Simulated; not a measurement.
# Bands of N₂ along high-symmetry lines

N₂ (space group P4₂/mnm, No. 136); a = 3.715 Å and c = 4.960 Å. The plot shows bands calculated with the LDA functional (a plane-wave cutoff of 420 eV and 6 × 6 × 6 k-points). Dots are the computed points. Zero is the top of the valence band.

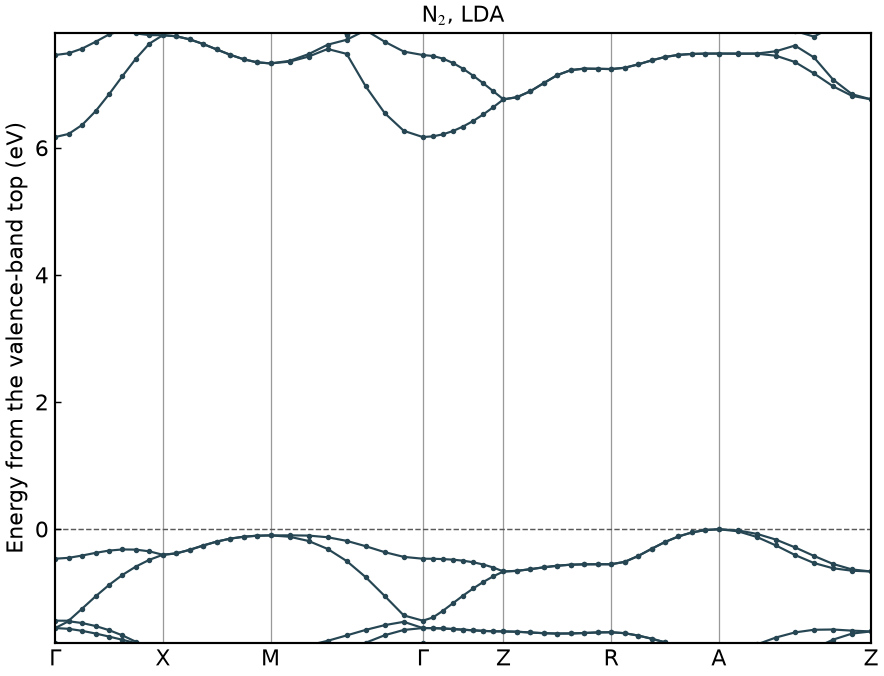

On the lines shown, the highest filled state is at A, the lowest empty one at Γ. The gap between them is 6.17 eV and indirect; the smallest vertical gap is 6.64 eV, at Γ. Gaps from LDA tend to fall short of measured ones, often by a third or more. Whether N₂ takes this structure at room conditions isn't tested here.

Measured cost of the runs behind these results (LDA, N, 4 atoms, k-mesh 6×6×6, cutoff 420 eV), all on 2 threads of Arm Neoverse V2, shared host:

| run | dense mesh | wall time |
| --- | --- | --- |
| cell relaxation | – | 9.9 s |
| SCF, dense-mesh levels and bands, from a saved state | 10×10×8 | 3.7 s |
